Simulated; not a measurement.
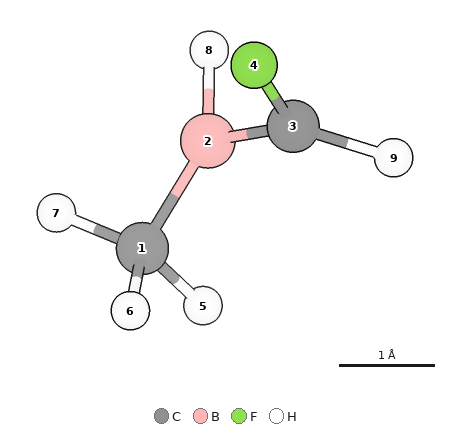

The starting structure (ball-and-stick view, seen at a tilt; atoms are numbered from 1 in the order of the input). Bond lengths as drawn: B–C 1.33 Å, B–H 1.30 Å, C–F 1.26 Å and C–H 1.06 to 1.18 Å.

**Run report: C2H5BF (charge +1), geometry relaxation**

C2H5BF, charge +1, computed with RKS PBE-D4/def2-SVP.

Figures and captions count atoms from 1; the log counts them from 0 in places.

**The input**
```yaml
crystal:
  periodic: [false, false, false]
  atoms:
    - {symbol: C, position_ang: [0.241520, 0.924826, 0.445484]}
    - {symbol: B, position_ang: [0.084845, 0.005747, -0.498251]}
    - {symbol: C, position_ang: [-0.322639, -1.190942, -0.096774]}
    - {symbol: F, position_ang: [0.604752, -2.027999, 0.099088]}
    - {symbol: H, position_ang: [-0.791035, 1.466401, 0.340964]}
    - {symbol: H, position_ang: [0.406261, 0.646020, 1.575493]}
    - {symbol: H, position_ang: [1.039761, 1.462718, -0.003259]}
    - {symbol: H, position_ang: [0.157370, 0.131441, -1.793764]}
    - {symbol: H, position_ang: [-1.420834, -1.418213, -0.068981]}
basis:
  gaussian: {orbitals: def2-SVP}
total_charge: 1
hamiltonian: {xc: pbe, dispersion: d4}
relax: {f_tol: 0.03, max_steps: 250}
```

Run as:
```bash
dft run in.yaml --threads 2 --pin off --events-out ev --progress --plain --max-ram 4352MiB
```

**Log**
```
Functional definition: PBE
  name "PBE"
  cite "Perdew, Burke & Ernzerhof, Phys. Rev. Lett. 77, 3865 (1996) doi:10.1103/PhysRevLett.77.3865"
  parent pbe
  parameter kappa = 0.804
  parameter beta = 0.06672455060314922
  exchange = pbe_x(kappa = kappa, mu = beta*pi^2/3)
  correlation = pbe_c(beta = beta)
908 factors; their error is unknown
mean field evaluation 1: about -5510.1434 eV, gradient 7.9e1 eV
mean field evaluation 2: about -5484.5164 eV, gradient 1.1e2 eV
mean field evaluation 4: about -5525.0106 eV, gradient 9.3e0 eV
mean field evaluation 8: about -5525.2162 eV, gradient 1.0e-1 eV
mean field evaluation 16: about -5525.1775 eV, gradient 4.5e-4 eV
mean field -5525.17748584 eV, -203.0465275047 hartree, gradient 6.8e-5 eV, S^2 0.000000; 0 other end points of the search recorded, 0 dependent functions left out
the calculation of the forces begins
reference -5525.17751473 eV, -203.0465285666 hartree; 15, 15 occupied and 66, 66 virtual orbitals, 908 factors
relax step   1: F+E_penalty+E_count = -5525.28046832 eV  Δ(F+E_penalty+E_count) = +0.000e0 eV  max|allowed force component| = 1.036e1 eV/Å  Δτ_max = 0.0000 Å  (27 SCF iters, accepted)
these checks for a lower state are left out or cut short: starts, cluster_reference, orbital_swaps, neighbouring_geometries, increment
908 factors; their error is unknown
mean field -5527.18745152 eV, -203.1203923810 hartree, gradient 2.5e-5 eV, S^2 0.000000; 0 other end points of the search recorded, 0 dependent functions left out
[... from here on the field's lines of each further geometry are left out, up to the last ...]
relax step   2: F+E_penalty+E_count = -5527.28728287 eV  Δ(F+E_penalty+E_count) = -2.007e0 eV  max|allowed force component| = 4.112e0 eV/Å  Δτ_max = 0.1992 Å  (35 SCF iters, accepted)
relax step   3: F+E_penalty+E_count = -5527.70064806 eV  Δ(F+E_penalty+E_count) = -4.134e-1 eV  max|allowed force component| = 2.427e0 eV/Å  Δτ_max = 0.1977 Å  (35 SCF iters, accepted)
relax step   4: F+E_penalty+E_count = -5527.83682851 eV  Δ(F+E_penalty+E_count) = -1.362e-1 eV  max|allowed force component| = 8.406e-1 eV/Å  Δτ_max = 0.0974 Å  (28 SCF iters, accepted)
relax step   5: F+E_penalty+E_count = -5527.85496924 eV  Δ(F+E_penalty+E_count) = -1.814e-2 eV  max|allowed force component| = 3.956e-1 eV/Å  Δτ_max = 0.0285 Å  (29 SCF iters, accepted)
relax step   6: F+E_penalty+E_count = -5527.85928064 eV  Δ(F+E_penalty+E_count) = -4.311e-3 eV  max|allowed force component| = 2.539e-1 eV/Å  Δτ_max = 0.1284 Å  (29 SCF iters, accepted)
relax step   7: F+E_penalty+E_count = -5527.86622026 eV  Δ(F+E_penalty+E_count) = -6.940e-3 eV  max|allowed force component| = 1.103e-1 eV/Å  Δτ_max = 0.0424 Å  (29 SCF iters, accepted)
relax step   8: F+E_penalty+E_count = -5527.87154444 eV  Δ(F+E_penalty+E_count) = -5.324e-3 eV  max|allowed force component| = 9.993e-2 eV/Å  Δτ_max = 0.0356 Å  (28 SCF iters, accepted)
relax step   9: F+E_penalty+E_count = -5527.87466386 eV  Δ(F+E_penalty+E_count) = -3.119e-3 eV  max|allowed force component| = 3.988e-1 eV/Å  Δτ_max = 0.1789 Å  (35 SCF iters, accepted)
relax step  10: F+E_penalty+E_count = -5527.88234866 eV  Δ(F+E_penalty+E_count) = -7.685e-3 eV  max|allowed force component| = 3.620e-1 eV/Å  Δτ_max = 0.0444 Å  (29 SCF iters, accepted)
relax step  11: F+E_penalty+E_count = -5527.88695328 eV  Δ(F+E_penalty+E_count) = -4.605e-3 eV  max|allowed force component| = 1.336e-1 eV/Å  Δτ_max = 0.0350 Å  (30 SCF iters, accepted)
relax step  12: F+E_penalty+E_count = -5527.88698933 eV  Δ(F+E_penalty+E_count) = -3.605e-5 eV  max|allowed force component| = 1.592e-1 eV/Å  Δτ_max = 0.0239 Å  (30 SCF iters, accepted)
relax step  13: F+E_penalty+E_count = -5527.88831194 eV  Δ(F+E_penalty+E_count) = -1.323e-3 eV  max|allowed force component| = 5.614e-2 eV/Å  Δτ_max = 0.0336 Å  (29 SCF iters, accepted)
relax step  14: F+E_penalty+E_count = -5527.88887429 eV  Δ(F+E_penalty+E_count) = -5.623e-4 eV  max|allowed force component| = 3.756e-2 eV/Å  Δτ_max = 0.0121 Å  (29 SCF iters, accepted)
the calculation of the forces begins
reference -5527.79589546 eV, -203.1427522835 hartree; 15, 15 occupied and 66, 66 virtual orbitals, 908 factors
relax step  15: F+E_penalty+E_count = -5527.88912549 eV  Δ(F+E_penalty+E_count) = -2.512e-4 eV  max|allowed force component| = 1.586e-2 eV/Å  Δτ_max = 0.0151 Å  (30 SCF iters, accepted)
908 factors; their error is unknown
mean field evaluation 128: about -5527.8343 eV, gradient 5.6e-1 eV
```

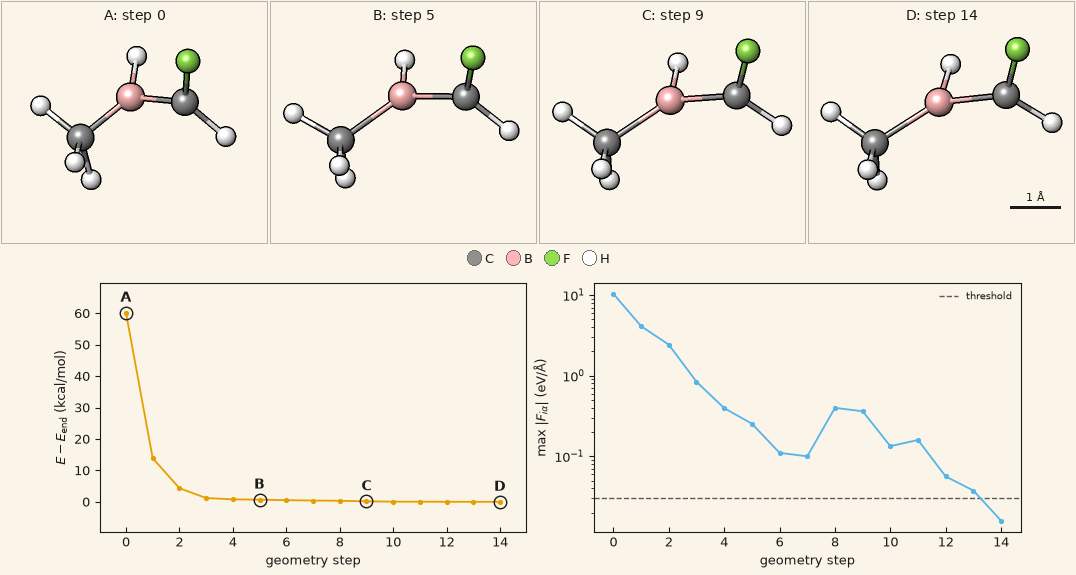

Frames of the relaxation (ball-and-stick view, seen at a tilt) above the curves, on which the letters mark them (the first geometry is step 0 here and step 1 in the log).

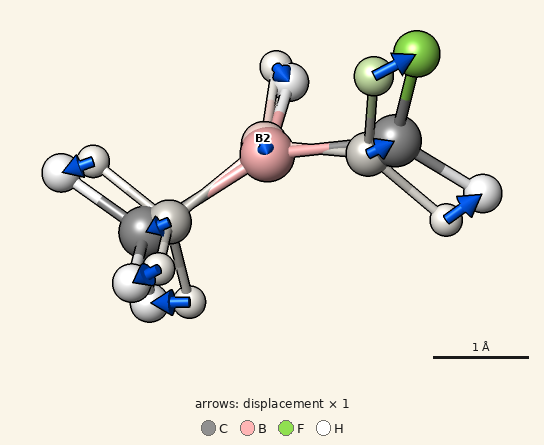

Start (faint) and end (solid) with the displacements as blue arrows, at true length (ball-and-stick view, seen at a tilt). The two geometries are laid on each other by the best rigid fit. After 14 geometry steps the energy has fallen by 60.2 kcal/mol. The largest force component goes from 10 to 0.016 eV/Å. F4 moves most after the best rigid fit: 0.51 Å. Largest moves by element: F 0.51 Å, H 0.48 Å, C 0.33 Å, B 0.16 Å. Distances before and after: B2–C3 1.326 → 1.534 Å, C1–H6 1.175 → 1.105 Å, B2–H8 1.304 → 1.250 Å, C1–H7 1.062 → 1.112 Å. Among the angles that change: C1–B2–C3 116.5° → 139.1°, C3–B2–H8 113.9° → 98.1°, B2–C1–H7 98.0° → 110.4°. (Atoms are counted from 1 in the order of the input.)

```
mean field -5527.79586623 eV, -203.1427512095 hartree, gradient 2.1e-5 eV, S^2 0.000000; 1 other end points of the search recorded, 0 dependent functions left out
the calculation of the forces begins
reference -5527.79589546 eV, -203.1427522835 hartree; 15, 15 occupied and 66, 66 virtual orbitals, 908 factors
Total energy: -5527.88915472 eV, -203.1461794980 hartree
Atom 0 at     0.286832     1.206105     0.498825 Å, force     0.010790     0.001988     0.000050 eV/Å
Atom 1 at     0.042633    -0.042805    -0.351564 Å, force    -0.008777    -0.015862     0.010066 eV/Å
Atom 2 at    -0.362522    -1.510160    -0.165908 Å, force    -0.000928     0.007142    -0.009333 eV/Å
Atom 3 at     0.486961    -2.458777    -0.128023 Å, force    -0.006623     0.007196    -0.000001 eV/Å
Atom 4 at    -0.599223     1.867970     0.315091 Å, force    -0.006833     0.001291     0.001269 eV/Å
Atom 5 at     0.391337     1.025475     1.583917 Å, force    -0.000276    -0.000929    -0.000583 eV/Å
Atom 6 at     1.137123     1.794510     0.089051 Å, force    -0.001943    -0.000361    -0.001968 eV/Å
Atom 7 at     0.037920    -0.016420    -1.600780 Å, force     0.004253    -0.003247    -0.001700 eV/Å
Atom 8 at    -1.421061    -1.865900    -0.240610 Å, force     0.010337     0.002783     0.002199 eV/Å
Dipole moment:    -0.361235     0.160015    -0.107163 e Å
```

**Trajectory as extended XYZ (Å, eV, eV/Å), 15 frames, from step=1 to step=15**
```
9
Properties=species:S:1:pos:R:3:forces:R:3 step=1 energy=-5525.28047
C     0.2415    0.9248    0.4455   -0.0817   6.1376   8.5633
B     0.0848    0.0057   -0.4983    0.3770   0.7121 -10.3572
C    -0.3226   -1.1909   -0.0968   -2.7198  -6.8246   0.7422
F     0.6048   -2.0280    0.0991   -0.0744  -1.7247   0.7739
H    -0.7910    1.4664    0.3410    1.2751  -0.0599   0.0905
H     0.4063    0.6460    1.5755   -0.3153   0.5615  -1.7962
H     1.0398    1.4627   -0.0033    1.2563   2.0601   0.0618
H     0.1574    0.1314   -1.7938    0.0269   0.0743   1.2350
H    -1.4208   -1.4182   -0.0690    0.2559  -0.9364   0.6867
9
Properties=species:S:1:pos:R:3:forces:R:3 step=2 energy=-5527.28728
C     0.2541    0.9806    0.4664   -0.0042   1.9094   2.3892
B     0.0758    0.0004   -0.5965    0.1804   0.2153  -4.1125
C    -0.3521   -1.3290   -0.2373   -1.0744  -2.1469   2.5778
F     0.5614   -2.1541    0.1293   -0.7400  -0.4585  -0.4116
H    -0.7218    1.5565    0.3569    0.4216   0.0415   0.0330
H     0.3680    0.6897    1.5461   -0.0528   0.0821  -0.6360
H     1.0633    1.6186    0.0826    0.2296   0.6125   0.2512
H     0.1932    0.1846   -1.8277    0.0407   0.2758   0.5172
H    -1.4419   -1.5473    0.0802    0.9993  -0.5312  -0.6084
9
Properties=species:S:1:pos:R:3:forces:R:3 step=3 energy=-5527.70065
C     0.2775    1.0634    0.4713    0.3308   0.7198  -0.2205
B     0.0743    0.0002   -0.6225   -0.0253  -0.0864   0.2826
C    -0.3705   -1.3660   -0.1050   -0.1760  -2.4266  -0.8874
F     0.5152   -2.3213    0.0429   -1.2849   1.3527   0.1623
H    -0.6708    1.6509    0.3527   -0.0889   0.1118  -0.0159
H     0.3641    0.7643    1.5235    0.0770  -0.0783   0.1846
H     1.0908    1.7489    0.1296   -0.1227  -0.0404   0.2315
H     0.1902    0.1955   -1.8207   -0.0435  -0.0207   0.0035
H    -1.4708   -1.7359    0.0283    1.3335   0.4681   0.2592
9
Properties=species:S:1:pos:R:3:forces:R:3 step=4 energy=-5527.83683
C     0.2717    1.0875    0.4608    0.1801   0.3838  -0.0107
B     0.0727   -0.0178   -0.6141    0.2111   0.2515   0.3288
C    -0.3691   -1.4106   -0.1463   -0.1956  -0.8406  -0.2479
F     0.4595   -2.3746   -0.0168   -0.0896   0.3294   0.0858
H    -0.6699    1.6943    0.3414   -0.0432  -0.0992   0.0041
H     0.3666    0.7877    1.5194   -0.0758  -0.0486  -0.0077
H     1.0765    1.8058    0.1795   -0.0420  -0.1806  -0.0767
H     0.2137    0.1574   -1.8108   -0.0868   0.0398  -0.0953
H    -1.4218   -1.7297    0.0868    0.1418   0.1644   0.0196
9
Properties=species:S:1:pos:R:3:forces:R:3 step=5 energy=-5527.85497
C     0.2760    1.0910    0.4629    0.0923   0.2515   0.0756
B     0.0822   -0.0182   -0.6048    0.0230   0.0812   0.0370
C    -0.3709   -1.4235   -0.1669    0.0101  -0.3956   0.1433
F     0.4633   -2.3724    0.0067   -0.0719   0.1664  -0.0440
H    -0.6698    1.6900    0.3365    0.0063  -0.0639  -0.0057
H     0.3627    0.7925    1.5232   -0.0369  -0.0281  -0.0287
H     1.0856    1.7965    0.1718   -0.0249  -0.0986  -0.0546
H     0.1919    0.1752   -1.8059   -0.0279   0.0216  -0.0237
H    -1.4210   -1.7310    0.0764    0.0299   0.0655  -0.0992
9
Properties=species:S:1:pos:R:3:forces:R:3 step=6 energy=-5527.85928
C     0.2917    1.1056    0.4736   -0.1885  -0.0135  -0.0934
B     0.0397   -0.0147   -0.5761    0.2539   0.0098   0.1885
C    -0.3683   -1.4474   -0.1648    0.0296   0.0808  -0.0343
F     0.4966   -2.3493    0.0689   -0.0216  -0.0007  -0.0640
H    -0.6285    1.7315    0.3109    0.0154   0.0647   0.0893
H     0.3563    0.8135    1.5357   -0.0111  -0.0025  -0.0063
H     1.1317    1.7635    0.1652    0.0094  -0.0411  -0.0766
H     0.1006    0.1937   -1.7794   -0.0041  -0.0254  -0.0414
H    -1.4198   -1.7963   -0.0341   -0.0830  -0.0721   0.0382
9
Properties=species:S:1:pos:R:3:forces:R:3 step=7 energy=-5527.86622
C     0.2845    1.1080    0.4726   -0.0595   0.0219  -0.0100
B     0.0645   -0.0188   -0.5710    0.0190   0.0016   0.0793
C    -0.3686   -1.4440   -0.1630    0.1103  -0.0176  -0.0435
F     0.4842   -2.3677    0.0328   -0.0549   0.0171  -0.0238
H    -0.6454    1.7211    0.3210    0.0112   0.0425   0.0273
H     0.3582    0.8220    1.5359    0.0020  -0.0108  -0.0041
H     1.1158    1.7707    0.1550    0.0219   0.0211  -0.0369
H     0.1301    0.1840   -1.7775    0.0075  -0.0345   0.0054
H    -1.4233   -1.7755   -0.0057   -0.0574  -0.0411   0.0063
9
Properties=species:S:1:pos:R:3:forces:R:3 step=8 energy=-5527.87154
C     0.2833    1.1237    0.4770   -0.0239  -0.0008  -0.0510
B     0.0655   -0.0242   -0.5420   -0.0178   0.0538   0.0606
C    -0.3674   -1.4565   -0.1641    0.0090   0.0796  -0.0343
F     0.4810   -2.3862    0.0026    0.0503  -0.0999   0.0050
H    -0.6403    1.7439    0.3200    0.0105   0.0368   0.0091
H     0.3592    0.8539    1.5435    0.0085  -0.0238   0.0215
H     1.1193    1.7742    0.1449    0.0055   0.0252  -0.0200
H     0.1237    0.1628   -1.7548    0.0072  -0.0372   0.0207
H    -1.4242   -1.7916   -0.0273   -0.0494  -0.0338  -0.0114
9
Properties=species:S:1:pos:R:3:forces:R:3 step=9 energy=-5527.87466
C     0.2823    1.2033    0.4981   -0.0607  -0.2790   0.1391
B     0.0508   -0.0445   -0.3918   -0.0988   0.1487   0.1087
C    -0.3638   -1.5173   -0.1645   -0.3047   0.0727  -0.0782
F     0.4795   -2.4671   -0.1227    0.1378  -0.0398   0.0377
H    -0.6037    1.8717    0.3118    0.0999  -0.1035  -0.0034
H     0.3734    1.0075    1.5941    0.0117   0.0775  -0.3988
H     1.1405    1.7830    0.0864   -0.0406  -0.0105   0.0983
H     0.0715    0.0535   -1.6349   -0.0211  -0.0763   0.1034
H    -1.4305   -1.8899   -0.1766    0.2764   0.2101  -0.0068
9
Properties=species:S:1:pos:R:3:forces:R:3 step=10 energy=-5527.88235
C     0.2792    1.1817    0.4937    0.0889   0.0633  -0.3059
B     0.0484   -0.0369   -0.4105   -0.0239   0.0089  -0.0792
C    -0.3651   -1.4960   -0.1650    0.2309  -0.1887   0.0324
F     0.4815   -2.4485   -0.0965   -0.0675   0.1617  -0.0078
H    -0.6070    1.8410    0.3185   -0.0692   0.0554  -0.0391
H     0.3707    0.9754    1.5635    0.0502  -0.0738   0.3620
H     1.1328    1.7771    0.1001   -0.0190   0.0174   0.0357
H     0.0781    0.0640   -1.6487   -0.0253  -0.0449   0.0353
H    -1.4186   -1.8577   -0.1551   -0.1652   0.0008  -0.0335
9
Properties=species:S:1:pos:R:3:forces:R:3 step=11 energy=-5527.88695
C     0.2829    1.1879    0.4953    0.0408  -0.0239  -0.1336
B     0.0491   -0.0378   -0.4051   -0.0678   0.0559   0.0890
C    -0.3625   -1.5003   -0.1630   -0.0025  -0.0200  -0.0536
F     0.4873   -2.4449   -0.0914    0.0131  -0.0068   0.0106
H    -0.6022    1.8519    0.3147   -0.0031   0.0012  -0.0028
H     0.3760    0.9820    1.5743    0.0065  -0.0185   0.0591
H     1.1390    1.7833    0.1055   -0.0245  -0.0042   0.0173
H     0.0522    0.0408   -1.6450    0.0173  -0.0145   0.0046
H    -1.4218   -1.8630   -0.1852    0.0202   0.0309   0.0095
9
Properties=species:S:1:pos:R:3:forces:R:3 step=12 energy=-5527.88699
C     0.2831    1.1948    0.4959    0.0339  -0.0356  -0.0751
B     0.0490   -0.0382   -0.3905   -0.0545  -0.0238   0.0081
C    -0.3616   -1.5038   -0.1726   -0.0126   0.0430   0.1592
F     0.4862   -2.4509   -0.1075    0.0114  -0.0103  -0.0430
H    -0.6024    1.8577    0.3133   -0.0042  -0.0041   0.0006
H     0.3769    0.9913    1.5765    0.0037   0.0034   0.0336
H     1.1384    1.7896    0.1043   -0.0191  -0.0091   0.0111
H     0.0533    0.0204   -1.6326    0.0109   0.0199  -0.0284
H    -1.4230   -1.8610   -0.1867    0.0304   0.0167  -0.0661
9
Properties=species:S:1:pos:R:3:forces:R:3 step=13 energy=-5527.88831
C     0.2837    1.2045    0.4973    0.0229  -0.0335  -0.0561
B     0.0403   -0.0401   -0.3651    0.0384  -0.0275   0.0509
C    -0.3620   -1.5093   -0.1637   -0.0363   0.0205  -0.0358
F     0.4867   -2.4584   -0.1327   -0.0015   0.0283   0.0196
H    -0.5993    1.8698    0.3133   -0.0136   0.0024   0.0019
H     0.3829    1.0125    1.5798    0.0016   0.0105   0.0331
H     1.1389    1.7931    0.0960   -0.0210  -0.0179   0.0062
H     0.0513   -0.0055   -1.6113   -0.0249   0.0040  -0.0154
H    -1.4225   -1.8667   -0.2134    0.0343   0.0133  -0.0044
9
Properties=species:S:1:pos:R:3:forces:R:3 step=14 energy=-5527.88887
C     0.2853    1.2038    0.4979    0.0194  -0.0155  -0.0327
B     0.0424   -0.0413   -0.3622    0.0000  -0.0139   0.0376
C    -0.3622   -1.5092   -0.1647   -0.0204   0.0123  -0.0249
F     0.4873   -2.4574   -0.1256   -0.0035   0.0130   0.0077
H    -0.5989    1.8679    0.3141   -0.0089   0.0012   0.0008
H     0.3863    1.0166    1.5816    0.0001   0.0007   0.0146
H     1.1385    1.7927    0.0939   -0.0123  -0.0086   0.0018
H     0.0431   -0.0064   -1.6094   -0.0036  -0.0013  -0.0071
H    -1.4218   -1.8667   -0.2255    0.0292   0.0119   0.0021
9
Properties=species:S:1:pos:R:3:forces:R:3 step=15 energy=-5527.88912
C     0.2868    1.2061    0.4988    0.0108   0.0020   0.0001
B     0.0426   -0.0428   -0.3516   -0.0088  -0.0159   0.0101
C    -0.3625   -1.5102   -0.1659   -0.0009   0.0071  -0.0093
F     0.4870   -2.4588   -0.1280   -0.0066   0.0072   0.0000
H    -0.5992    1.8680    0.3151   -0.0068   0.0013   0.0013
H     0.3913    1.0255    1.5839   -0.0003  -0.0009  -0.0006
H     1.1371    1.7945    0.0891   -0.0019  -0.0004  -0.0020
H     0.0379   -0.0164   -1.6008    0.0043  -0.0032  -0.0017
H    -1.4211   -1.8659   -0.2406    0.0103   0.0028   0.0022
```

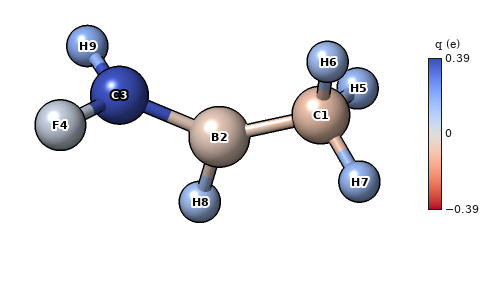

Mulliken charges, as the colour of each atom (ball-and-stick view, seen at a tilt; atoms are numbered from 1 in the order of the input). By element: C −0.09 to +0.37, B −0.06, F +0.04 and H +0.13 to +0.18 e.

**Summary**

| quantity | value |
| --- | --- |
| outcome | converged |
| total energy | −5527.8892 eV |
| mean-field energy | −5527.7959 eV |
| dispersion energy | −0.0933 eV |
| SCF solution under orbital rotations | stable |
| largest force (length of the vector) at the end | 0.021 eV/Å |
| hardware | 2 threads of Arm Neoverse V2, 95 GiB of memory available, shared host |
| wall time | 18 s (CPU time 33 s) |
| peak memory | 0.39 GiB |
